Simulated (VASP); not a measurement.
# V₂CuO₆: density of states by spin

V₂CuO₆ (space group P1̄, No. 2), a = 3.583 Å, b = 4.887 Å, c = 6.670 Å, α = 76.1°, β = 86.7° and γ = 73.2°. An r²SCAN calculation by VASP (10 × 7 × 5 k-points). Moments: Cu 0.6 μB, on a single atom of the cell; whether another order lies lower isn't shown here. The curves are smoothed (Gaussian, σ = 0.1 eV). Projections count the spheres around the atoms.

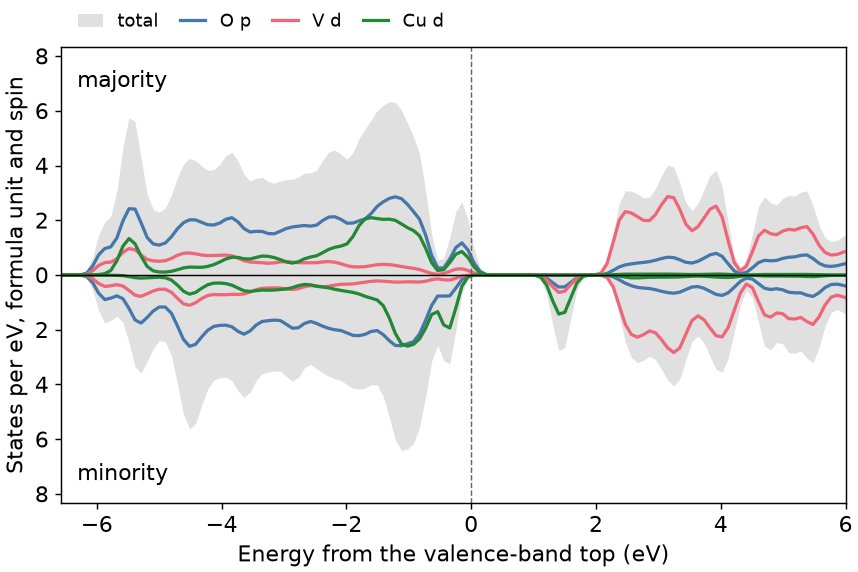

The net spin moment, the surplus of filled majority states, is 1.00 μB per formula unit. The gap is 1.3 eV wide, both spins counted. Averaged over filled and empty states, the Cu d states of the two spins are centred at −2.21 and −1.22 eV, an exchange splitting of 0.99 eV.

r²SCAN as a rule gives too small a gap.

The run (VASP, SCF and DOS, r2SCAN, spin-polarised, V2CuO6, 9 atoms, k-mesh 10×7×5, cutoff 520 eV) took 8.7 min on 8 MPI ranks of Intel Xeon 6975P-C (Granite Rapids), shared host.
